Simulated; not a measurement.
## Quasi-harmonic thermodynamics of BaTe (Fm-3m)

Aim: the lattice, expansion, heat capacity and bulk modulus of BaTe as it warms.

Program: an electronic-structure code. Level of theory: DFT r2SCAN, scalar-relativistic, plane waves, PAW, in the first sound run; inputs show where later runs differ. Results are calculated unless marked as measured.

The database entry behind the starting cell differs from later determinations by our own check (about 2.5 % short), so it need not match the best structure at ambient conditions.

### 1. Starting point

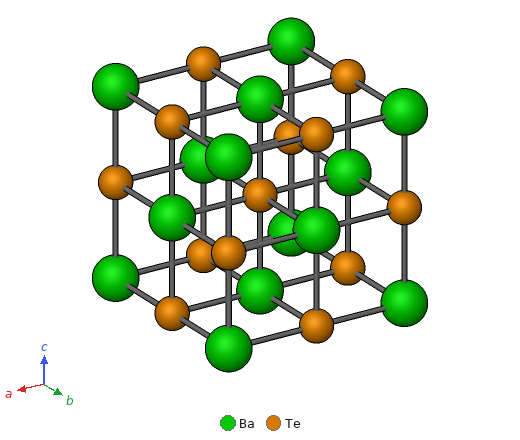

The cell as given, from a free direction (barium green, tellurium orange). This picture shows the conventional cell, with its axes. Some periodic images of atoms are drawn too.

As a file:

```cif
data_structure
_symmetry_space_group_name_H-M 'P 1'
_symmetry_Int_Tables_number 1
_cell_length_a 4.8225
_cell_length_b 4.8225
_cell_length_c 4.8225
_cell_angle_alpha 60.000
_cell_angle_beta 60.000
_cell_angle_gamma 60.000
_cell_volume 79.30
loop_
_atom_site_label
_atom_site_type_symbol
_atom_site_fract_x
_atom_site_fract_y
_atom_site_fract_z
_atom_site_occupancy
Ba1 Ba 0.00000 0.00000 0.00000 1
Te2 Te 0.50000 0.50000 0.50000 1
```

### 2. A first coarse run

Before spending time, one coarse run tells the gap and the pressure of the starting cell.

input.yaml reads:

```yaml
crystal:
  lattice:
    - [0.0, 3.41, 3.41]
    - [3.41, 0.0, 3.41]
    - [3.41, 3.41, 0.0]
  atoms:
    - { symbol: Ba, position: [0.0, 0.0, 0.0] }
    - { symbol: Te, position: [0.5, 0.5, 0.5] }
kpoints:
  mp_grid: { grid: [4, 4, 4] }
hamiltonian:
  xc: r2scan
scf:
  occupations: { method: gaussian, width: 0.1 }
output:
  forces: true
  stress: true
  eigenvalues: true
```

Launch:

```
$ dft run input.yaml --threads 4 --pin off --max-ram 8192MiB --backend cpu --events-out ev --progress --plain --runs-dir out
```

Numbers of over 12 decimals in the logs are rounded to 6 here.

The program printed:

```text
Engine: dft, aarch64-unknown-linux-gnu
Pseudopotentials: kind: paw
Pseudopotential: Ba, paw, valence charge 10, recommended cutoff 500 eV (meta_gga), Ba.paw
Pseudopotential: Te, paw, valence charge 16, recommended cutoff 500 eV (meta_gga), Te.paw
Functional definition: r2SCAN
  parameter k0 = 0.174
  parameter k1 = 0.065
  parameter a1 = 4.9479
  exchange = r2scan_x(k0 = k0, k1 = k1, a1 = a1)
  correlation = r2scan_c
Crystal: 2 atoms, lattice volume = 79.304 Å³
Basis set: ecut = 500 eV, 1989 PW (Γ), exchange–correlation on 144×144×144 points (64 copies of the dense FFT grid, shifted against one another)
Bands: 17, of which v1, the nominal top of the filled ones, is band 13 counted from 1 (12 counted from 0)
Symmetry: 48 space group operations
Space group: Fm-3m (ITA 225), of the structure as read, at distance tolerance 4.3e-5 Å
k-points: 8 of 64
Non-local potential: Ba, projectors of the file, l = 0: 3, l = 1: 2, l = 2: 2, l = 3: 2
Non-local potential: Te, projectors of the file, l = 0: 2, l = 1: 2, l = 2: 2, l = 3: 2
PAW form: soft (Blöchl's): semilocal exchange-correlation on the pseudo side does not see the compensation charge
PAW frozen core: Ba, regenerated for the run's functional (the file was generated under x = pbe(κ = 0.804, μ = 0.219515), c = pbe(β = 0.066725))
PAW frozen core: Te, regenerated for the run's functional (the file was generated under x = pbe(κ = 0.804, μ = 0.219515), c = pbe(β = 0.066725))
PAW one-centre angular grid: Ba, 302 points (default); XC on 160 Gauss nodes
PAW one-centre angular grid: Te, 590 points (default); XC on 160 Gauss nodes
Initial density: superposition of atomic densities (neutral atoms: chi_scale 0, normalization atom), corrected by the library's trained network
Initial wavefunctions: pseudopotential atomic-orbital guess
Functional: x = r2scan, c = r2scan; τ floored in thin density (d = 2e-4 eV/Å³)
SCF iter   1: F=—  HF=-12963.365548 eV  |F-HF|=—  |Δ(HF+E_count)|=         —  Δρ=3.26e-3  dr2=1.34e-2  dr2_τ=3.29e-3  ethr=1.77e-3  ⟨swp⟩=8.6  Hψ=851  notcnv=0
preconditioner: auto → none  [insulator: Δε(μ)=1.810 eV  Ē_g=12.049 eV  σ=0.100 eV  W_gap=1.00  n_scr=14 (ndim 8)  ℏωp=15.6 eV  f_vac=0.005  D(μ)=0.00/eV (n_scr^D=0)  ε∞_Penn≈2.7]
SCF iter   2: F=—  HF=-12963.415321 eV  |F-HF|=—  |Δ(HF+E_count)|=   4.98e-2  Δρ=1.34e-3  dr2=8.22e-4  dr2_τ=1.94e-4  ethr=5.15e-5  ⟨swp⟩=2.4  Hψ=299  notcnv=0
SCF iter   3: F=—  HF=-12963.415843 eV  |F-HF|=—  |Δ(HF+E_count)|=   5.23e-4  Δρ=5.82e-4  dr2=1.49e-4  dr2_τ=1.51e-5  ethr=3.16e-6  ⟨swp⟩=2.1  Hψ=237  notcnv=0
SCF iter   4: F=—  HF=-12963.416003 eV  |F-HF|=—  |Δ(HF+E_count)|=   1.59e-4  Δρ=1.72e-4  dr2=1.24e-5  dr2_τ=9.80e-7  ethr=5.72e-7  ⟨swp⟩=2.0  Hψ=192  notcnv=0
SCF iter   5: F=—  HF=-12963.416021 eV  |F-HF|=—  |Δ(HF+E_count)|=   1.86e-5  Δρ=1.47e-5  dr2=1.27e-7  dr2_τ=3.99e-9  ethr=4.78e-8  ⟨swp⟩=2.2  Hψ=204  notcnv=0
SCF iter   6: F=-12963.416021 eV  HF=-12963.416021 eV  |F-HF|=6.14e-9  |Δ(HF+E_count)|=   2.19e-7  Δρ=3.22e-6  dr2=5.88e-9  dr2_τ=6.92e-10  ethr=3.85e-10  ⟨swp⟩=6.8  Hψ=707  notcnv=0
SCF 1 converged in 6 iterations: F = -12963.416021 eV  dr2 = 5.88e-9
  greatest PAW one-centre occupation: 0.997 electrons in one spin orbital (limit 2), on the Te atom at site 1 (counted from 0), in its partial waves of l = 2
SCF converged after 6 iterations
Free energy (F): -12963.416021 eV
Harris-Foulkes:  -12963.416021 eV  (|F-HF|=6.14e-9)
Internal energy: -12963.416021 eV  (E = F + TS)
E sigma→0 (E₀):  -12963.416021 eV
Fermi energy:    7.911246 eV
--- Per-component energies (eV) ---
  E_band       = -328.328418
  E_kinetic    = 351.945524
  E_local      = -1764.328749  (includes V_loc(G=0)·N_el)
  E_nonlocal   = -253.926670
  E_hartree    = 1006.910516
  E_xc         = -274.361196
  E_vxc        = -261.655646  (∫ρ·V_xc dr)
  E_paw        = -9938.762602  (= ΣΔE_a)
  E_vpaw       = -428.058439  (= ΣTr[D̂ρ^β])
  E_aug_tail   = -0.000038  (compensation charges beyond the density's cutoff)
  E_vtau       = 13.875494  (kinetic-family band-sum trace: ∫τ·v_τ [+ j·A + Jᵃ·Aᵃ] dr)
  E_ewald      = -2091.248078
  E_core_change = 0.355271  (= ΣΔE_core)
  E_smearing   = -0.000000  (= −TS)
  E_closure    = -0.000000  (closes the sum)
  Σ components = -12963.416021   (vs F -12963.416021, Δ=0.00e0)
--- Forces (eV/Å), atoms counted from 1 ---
  atom   1  Ba    -0.00000000     0.00000000    -0.00000000
  atom   2  Te     0.00000000     0.00000000     0.00000000
  max |Σ_I F_I| component: 3.15e-29 eV/Å
--- Stress (GPa, compression-positive) ---
        4.111562       0.000000       0.000000
        0.000000       4.111562       0.000000
       -0.000000      -0.000000       4.111562
  P = ⅓ Tr σ = 4.1116 GPa (41.116 kbar)
--- Band table (eV; the first three rows and the last of 8) ---
  k-point 0: bands = [... 9 lower, -2.9099, 7.0242, 7.0242, 7.0242, 10.3934, 10.3934, 10.3934, 11.0535]
  k-point 1: bands = [... 9 lower, -2.3641, 5.6243, 6.3031, 6.3031, 10.6132, 11.1795, 11.1795, 12.8233]
  k-point 2: bands = [... 9 lower, -1.8762, 4.6636, 5.8020, 5.8020, 11.7126, 12.5693, 12.6877, 12.6877]
  k-point 7: bands = [... 9 lower, -2.3659, 5.6648, 6.1121, 6.1121, 10.9826, 10.9826, 12.7653, 13.1372]
```

It took 0.91 s on 4 threads of Arm Neoverse V2, shared host; peak memory 0.52 GiB.

A gap read on the k-mesh alone can miss the band edges.

Numbers from this step:

```
pressure          : 4.112 GPa
gap on the k-mesh : 1.774 eV
volume per atom   : 39.65 Å³
```

The start is under 4.1 GPa at this level and looks like an insulator or semiconductor on this mesh.

### 3. Finding the static equilibrium

Phonons are second derivatives about a minimum, so cell and atoms are relaxed first, inside the symmetry of the start.

input.yaml, the sections that differ from step 2:

```yaml
kpoints:
  mp_grid: { grid: [8, 8, 8] }
scf:
  occupations: { method: gaussian, width: 0.02 }
output:
  forces: true
  stress: true
  eigenvalues: true
  write_density: true
  write_potential: true
  elf: true
  volumetric_format: npy
relax:
  adjacent_minimum: "off"
  f_tol: 0.005
  max_steps: 80
  cell: { stress_tol: 0.05 }
# crystal, hamiltonian: as in step 2
```

The program printed:

```text
[...]
Crystal: 2 atoms, lattice volume = 79.304 Å³
Basis set: ecut = 500 eV, 1989 PW (Γ), exchange–correlation on 144×144×144 points (64 copies of the dense FFT grid, shifted against one another)
Bands: 17, of which v1, the nominal top of the filled ones, is band 13 counted from 1 (12 counted from 0)
Symmetry: 48 space group operations
[...]
k-points: 29 of 512
[...]
SCF iter   1: F=—  HF=-12963.373663 eV  |F-HF|=—  |Δ(HF+E_count)|=         —  Δρ=3.19e-3  dr2=1.23e-2  dr2_τ=3.26e-3  ethr=1.77e-3  ⟨swp⟩=9.2  Hψ=3261  notcnv=0
[...]
SCF iter   6: F=-12963.424568 eV  HF=-12963.424568 eV  |F-HF|=6.78e-9  |Δ(HF+E_count)|=   2.11e-7  Δρ=3.31e-6  dr2=6.28e-9  dr2_τ=7.38e-10  ethr=3.85e-10  ⟨swp⟩=10.7  Hψ=3782  notcnv=0
SCF 1 converged in 6 iterations: F = -12963.424568 eV  dr2 = 6.28e-9
[...]
relax step   1: F+E_penalty+E_count = -12963.42456821 eV  Δ(F+E_penalty+E_count) = +0.000e0 eV  max|allowed force component| = 1.785e-29 eV/Å  Δτ_max = 0.0000 Å  P = +4.047 GPa  Ω = 79.304 Å³  (6 SCF iters, dr2 threshold 1.00e-7 eV, accepted)
Crystal: 2 atoms, lattice volume = 89.865 Å³
Basis set: ecut = 500 eV, 2277 PW (Γ), exchange–correlation on 144×144×144 points (64 copies of the dense FFT grid, shifted against one another)
[...]
iter 1 solved again at ethr=1.04e-4 eV; its pass at ethr=3.10e-3 eV (dr2=2.70e-2 eV) is discarded
[...]
SCF iter   6: F=-12963.521603 eV  HF=-12963.521603 eV  |F-HF|=1.46e-11  |Δ(HF+E_count)|=   6.58e-8  Δρ=1.08e-6  dr2=1.32e-9  dr2_τ=9.56e-11  ethr=1.18e-10  ⟨swp⟩=6.3  Hψ=3176  notcnv=0
SCF 2 converged in 6 iterations: F = -12963.521603 eV  dr2 = 1.32e-9
relax step   2: F+E_penalty+E_count = -12963.52160293 eV  Δ(F+E_penalty+E_count) = -9.703e-2 eV  max|allowed force component| = 1.039e-29 eV/Å  Δτ_max = 0.0000 Å  P = -0.591 GPa  Ω = 89.865 Å³  energy of the carried Pulay correction = -4.724e-4 eV  (6 SCF iters, dr2 threshold 2.00e-7 eV, accepted)
Crystal: 2 atoms, lattice volume = 88.365 Å³
Basis set: ecut = 500 eV, 2229 PW (Γ), exchange–correlation on 144×144×144 points (64 copies of the dense FFT grid, shifted against one another)
[...]
SCF iter   4: F=-12963.524939 eV  HF=-12963.524939 eV  |F-HF|=4.07e-8  |Δ(HF+E_count)|=   4.89e-6  Δρ=6.91e-6  dr2=3.81e-8  dr2_τ=1.93e-9  ethr=7.69e-10  ⟨swp⟩=9.6  Hψ=4303  notcnv=0
SCF 3 converged in 4 iterations: F = -12963.524939 eV  dr2 = 3.81e-8
relax step   3: F+E_penalty+E_count = -12963.52493937 eV  Δ(F+E_penalty+E_count) = -3.336e-3 eV  max|allowed force component| = 1.086e-29 eV/Å  Δτ_max = 0.0000 Å  P = -0.100 GPa  Ω = 88.365 Å³  energy of the carried Pulay correction = -4.089e-4 eV  (4 SCF iters, dr2 threshold 2.00e-7 eV, accepted)
[...]
relax step   4: F+E_penalty+E_count = -12963.52504353 eV  Δ(F+E_penalty+E_count) = -1.042e-4 eV  max|allowed force component| = 8.973e-30 eV/Å  Δτ_max = 0.0000 Å  P = +0.003 GPa  Ω = 88.065 Å³  energy of the carried Pulay correction = -3.961e-4 eV  (4 SCF iters, dr2 threshold 2.51e-8 eV, accepted)
Basis set: ecut = 500 eV, 2229 PW (Γ), exchange–correlation on 160×160×160 points (64 copies of the dense FFT grid, shifted against one another)
[...]
SCF iter   6: F=-12963.525582 eV  HF=-12963.525582 eV  |F-HF|=5.46e-12  |Δ(HF+E_count)|=  4.20e-10  Δρ=2.92e-8  dr2=1.90e-13  dr2_τ=1.49e-13  ethr=1.00e-12  ⟨swp⟩=5.9  Hψ=2162  notcnv=0
SCF 5 converged in 6 iterations: F = -12963.525582 eV  dr2 = 1.90e-13
relax step   5: F+E_penalty+E_count = -12963.52558248 eV  Δ(F+E_penalty+E_count) = -5.389e-4 eV  max|allowed force component| = 7.889e-30 eV/Å  Δτ_max = 0.0000 Å  P = +0.008 GPa  Ω = 88.065 Å³  stress off target by 8.42e-3 GPa  SCF on the basis re-selected at this cell (its energy is not comparable with the rows above)  (6 SCF iters)
basis re-selected at this cell: Δ(F+E_penalty+E_count) = -5.389e-4 eV, ΔP = +0.005 GPa vs the last step (what re-selecting the basis moved, of the pressure what is left beyond the Pulay correction that the steps carried, after the strain that the cell walked since its last selection, with what the two solves' SCF thresholds leave and, on support functions, any second-order correction that the steps lacked; it is no measure of the basis error at this ecutwfc). The dense FFT grid was sized anew with the basis: this SCF ran on 40×40×40 points, the steps before it on 36×36×36, so part of this shift can come from that change (see relax.cell in the input reference). [rest of the remark cut]
SCF converged after 6 iterations
Free energy (F): -12963.525582 eV
[...]
Internal energy: -12963.525582 eV  (E = F + TS)
E sigma→0 (E₀):  -12963.525582 eV
Fermi energy:    6.902952 eV
[...]
--- Stress (GPa, compression-positive) ---
        0.008416      -0.000000      -0.000000
       -0.000000       0.008416      -0.000000
       -0.000000      -0.000000       0.008416
  P = ⅓ Tr σ = 0.0084 GPa (0.084 kbar)
--- Band table (eV; the first three rows and the last of 29) ---
  k-point 0: bands = [... 9 lower, -3.8033, 5.9019, 5.9019, 5.9019, 9.3326, 9.3326, 9.3326, 9.4470]
  k-point 1: bands = [... 9 lower, -3.6959, 5.4527, 5.7023, 5.7023, 9.3439, 9.5224, 9.5224, 10.0531]
  k-point 2: bands = [... 9 lower, -3.4466, 4.6589, 5.3136, 5.3136, 9.4879, 10.0342, 10.0342, 11.2614]
  k-point 28: bands = [... 9 lower, -3.4089, 4.7308, 5.0246, 5.0246, 9.8382, 9.8382, 11.3197, 11.5878]
--- Relaxed structure (4 steps of the walk, 4 accepted, 1 SCFs on fresh bases) ---
  F+E_penalty+E_count = -12963.52558248 eV   max|allowed force component| = 7.889e-30 eV/Å   (the final SCF, on the basis selected at the relaxed cell)
  cell:  # Å, volume = 88.0653 Å³
    - [0, 3.531221, 3.531221]
    - [3.531221, 0, 3.531221]
    - [3.531221, 3.531221, 0]
  atoms:
    - { symbol: Ba, position: [0, 0, 0] }
    - { symbol: Te, position: [0.5, 0.5, 0.5] }
```

Elapsed: 9.2 s, on 4 threads; peak memory 0.69 GiB; 34 s of CPU time.

Relaxation path:

```
step  energy less that of the first step (eV)  largest force component (eV/Å)  pressure (GPa)  volume (Å³)
   1                                   0.0000                          0.0000            4.05        79.30
   2                                  -0.0970                          0.0000           -0.59        89.87
   3                                  -0.1004                          0.0000           -0.10        88.37
   4                                  -0.1005                          0.0000            0.00        88.07
  5*                                  -0.1010                          0.0000            0.01        88.07
```

Relaxation steps marked * repeat the geometry before them on a plane-wave basis chosen anew for their cell, so energy and pressure can jump there.

Forces are held to the 48 operations that the run works with; a distortion that breaks them can't arise in this run.

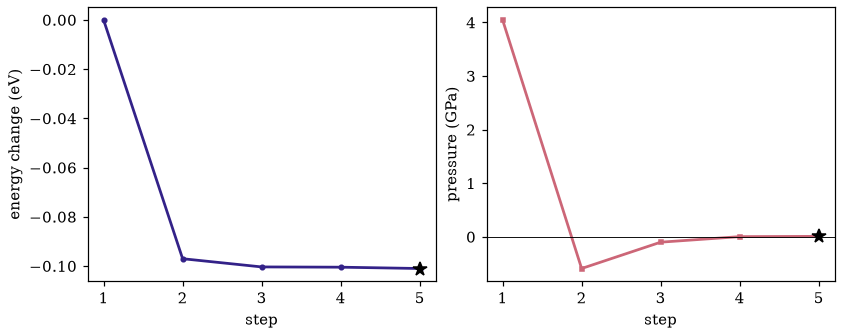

Energy and pressure along the relaxation. Stars mark steps on a basis chosen anew.

```
conventional cell, symmetrised  before  after   change
                         a (Å)   6.820  7.062   +3.6 %
                         b (Å)   6.820  7.062   +3.6 %
                         c (Å)   6.820  7.062   +3.6 %
              volume (Å³/atom)   39.65  44.03  +11.0 %
```

The relaxed structure:

```xyz
2
Lattice="0.0000 3.5312 3.5312 3.5312 0.0000 3.5312 3.5312 3.5312 0.0000" Properties=species:S:1:pos:R:3 pbc="T T T"
Ba    0.0000    0.0000    0.0000
Te    3.5312    3.5312    3.5312
```

Numbers from this step:

| Item | Value |
| --- | --- |
| pressure | 0.008416 GPa |
| gap on the k-mesh | 2.002 eV |
| volume per atom | 44.03 Å³ |

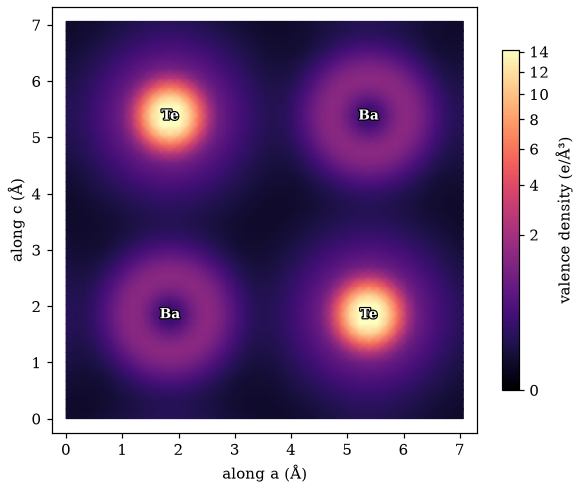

Valence density in the ac plane of the conventional cell at fractional y = 0.000, with atoms of Ba and Te within 0.2 Å of it. It is the smooth field of the valence electrons, not physical close to the nuclei. The map starts off the cell's origin, so that atoms lie inside it. The colour scale is stretched toward low values.

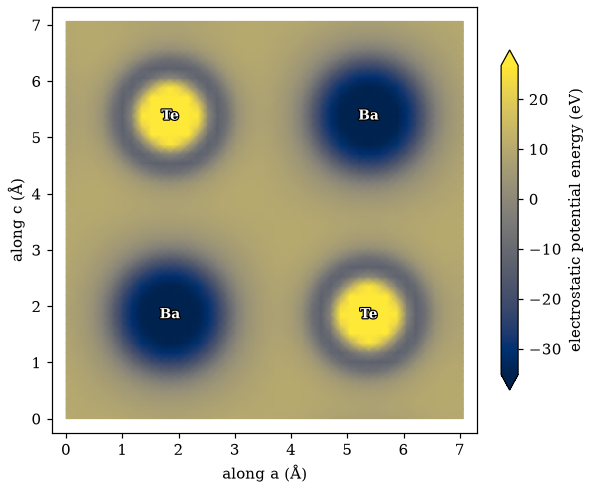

Electrostatic potential energy in the ac plane of the conventional cell at fractional y = 0.000, with atoms of Ba and Te within 0.2 Å of it. With pseudopotentials it is smooth inside the atoms' cores, unlike the true potential. The map starts off the cell's origin, so that atoms lie inside it.

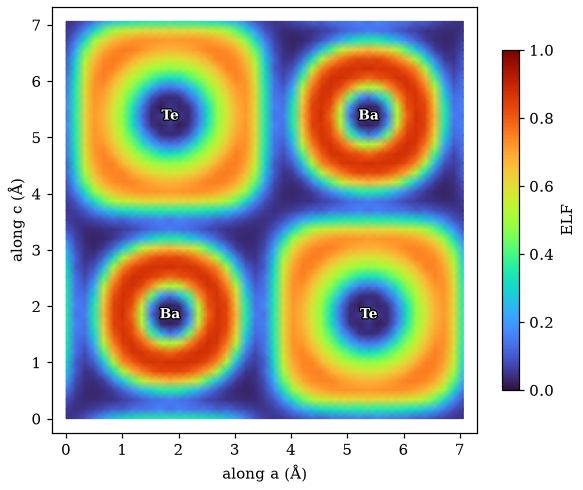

ELF in the ac plane of the conventional cell at fractional y = 0.000, with atoms of Ba and Te within 0.2 Å of it. It is the smooth field of the valence electrons, not physical close to the nuclei. The map starts off the cell's origin, so that atoms lie inside it.

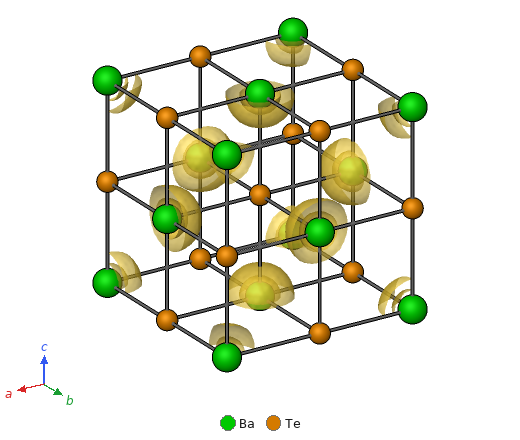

Surface of ELF = 0.8.

The relaxation ends with a pressure of 0.01 GPa.

### 4. A second relaxation

The relaxation is run once more from where the first one ended, as the script does after a large change of volume or of the gap, with mesh and occupations reviewed.

input.yaml, the sections that differ from step 3:

```yaml
crystal:
  lattice:
    - [0.0, 3.5312210603, 3.5312210603]
    - [3.5312210603, 0.0, 3.5312210603]
    - [3.5312210603, 3.5312210603, 0.0]
  atoms:
    - { symbol: Ba, position: [0.0, 0.0, 0.0] }
    - { symbol: Te, position: [0.5, 0.5, 0.5] }
output:
  forces: true
  stress: true
  eigenvalues: true
# kpoints, hamiltonian, scf, relax: as in step 3
```

The program printed:

```text
[...]
Crystal: 2 atoms, lattice volume = 88.065 Å³
Basis set: ecut = 500 eV, 2229 PW (Γ), exchange–correlation on 160×160×160 points (64 copies of the dense FFT grid, shifted against one another)
Bands: 17, of which v1, the nominal top of the filled ones, is band 13 counted from 1 (12 counted from 0)
Symmetry: 48 space group operations
[...]
k-points: 29 of 512
[...]
k-point 28: bands = [... 9 lower, -3.4089, 4.7308, 5.0246, 5.0246, 9.8382, 9.8382, 11.3197, 11.5878]
--- Relaxed structure (1 steps of the walk, 1 accepted, 1 SCFs on fresh bases) ---
[...]
cell:  # Å, volume = 88.0653 Å³
    - [0.0, 3.5312210603, 3.5312210603]
    - [3.5312210603, 0.0, 3.5312210603]
    - [3.5312210603, 3.5312210603, 0.0]
  atoms:
    - { symbol: Ba, position: [0.0, 0.0, 0.0] }
    - { symbol: Te, position: [0.5, 0.5, 0.5] }
[key lines of the parts left out:]
SCF converged after 5 iterations
Free energy (F): -12963.525582 eV
Fermi energy:    6.902952 eV
P = ⅓ Tr σ = 0.0084 GPa (0.084 kbar)
```

Run time: 3.9 s. Hardware: 4 threads; peak memory 0.69 GiB; 14 s of CPU time.

Little changed from the start: no atom moved by 0.005 Å and no cell edge by 0.1 %.

Numbers from this step:

```
pressure : 0.008418 GPa
```

### 5. Tight relaxation

The relaxation is repeated with tighter thresholds on force and stress, since phonons are sensitive to what is left; a change of mesh or smearing in the input moves the cell too.

input.yaml, the sections that differ from step 4:

```yaml
scf:
  occupations: { method: fixed }
relax:
  adjacent_minimum: "off"
  f_tol: 0.001
  max_steps: 60
  cell: { stress_tol: 0.01 }
# crystal, kpoints, hamiltonian, output: as in step 4
```

The program printed:

```text
[...]
Crystal: 2 atoms, lattice volume = 88.065 Å³
Basis set: ecut = 500 eV, 2229 PW (Γ), exchange–correlation on 160×160×160 points (64 copies of the dense FFT grid, shifted against one another)
Bands: 17, of which v1, the nominal top of the filled ones, is band 13 counted from 1 (12 counted from 0)
Symmetry: 48 space group operations
[...]
k-points: 29 of 512
[...]
k-point 28: bands = [... 9 lower, -3.4089, 4.7308, 5.0246, 5.0246, 9.8382, 9.8382, 11.3197, 11.5878]
--- Relaxed structure (1 steps of the walk, 1 accepted, 1 SCFs on fresh bases) ---
[...]
cell:  # Å, volume = 88.0653 Å³
    - [0.0, 3.5312210603, 3.5312210603]
    - [3.5312210603, 0.0, 3.5312210603]
    - [3.5312210603, 3.5312210603, 0.0]
  atoms:
    - { symbol: Ba, position: [0.0, 0.0, 0.0] }
    - { symbol: Te, position: [0.5, 0.5, 0.5] }
[key lines of the parts left out:]
SCF converged after 6 iterations
Free energy (F): -12963.525582 eV
Fermi energy:    5.901867 eV
P = ⅓ Tr σ = 0.0084 GPa (0.084 kbar)
```

It took 3.9 s on 4 threads; peak memory 0.69 GiB.

Little changed from the start: no atom moved by 0.005 Å and no cell edge by 0.1 %.

This step gave:

```yaml
pressure: 0.008416 GPa
```

The residual pressure is 0.0084 GPa, small enough for phonons.

(Continued in part 2 of 4.)

[Logs are printed without paths, hosts, clocks, repeated set-up lines and the standing remarks that a program may print on its own settings, such as how far it seeks lower states.]

[Hosts, paths, dates, database ids (printed as entryN), source tags and the programs' standing remarks are cut or masked in the printed files.]

[A step with changed settings may run another functional than the one named; its input shows which.]
